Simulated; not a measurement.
# Neighbours in CdTe, shell by shell

CdTe, cubic, space group F4̄3m (No. 216), with a = 6.619 Å. The picture shows the structure after relaxing cell and atoms with PBE.

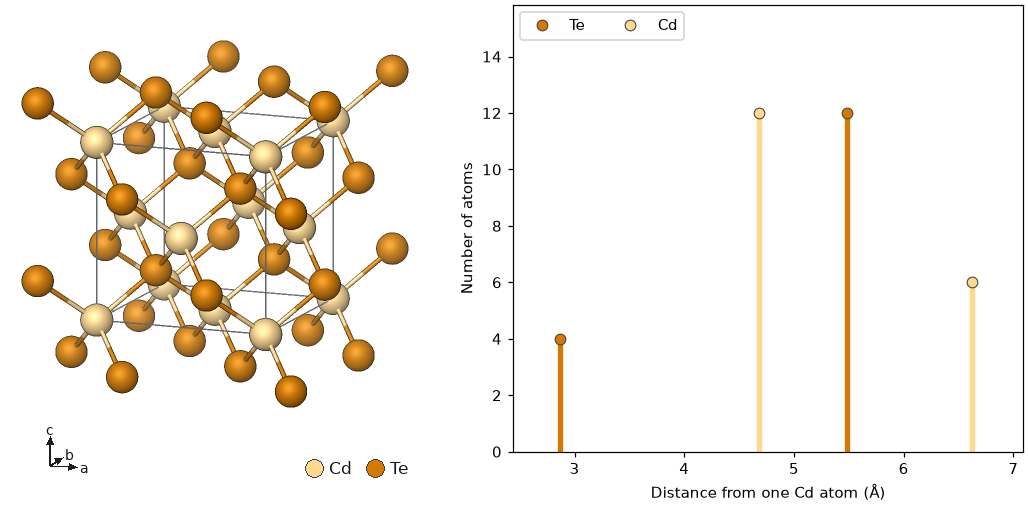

Counting outward from one Cd, the atoms come in shells: 4 Te at 2.87 Å, 12 Cd at 4.68 Å, 12 Te at 5.49 Å and 6 Cd at 6.62 Å. A pair distribution function has its peaks at these distances, each broadened by the atoms' motion. The nearest other Cd atoms lie 4.68 Å away, 1.63 times as far as the first shell.

| distance (Å) | element | atoms |
| --- | --- | --- |
| 2.866 | Te | 4 |
| 4.680 | Cd | 12 |
| 5.488 | Te | 12 |
| 6.619 | Cd | 6 |

The run (cell relaxation, PBE, CdTe, 2 atoms, k-mesh 7×7×7, cutoff 420 eV) took 4.1 s on 4 threads of Arm Neoverse V1, shared host.
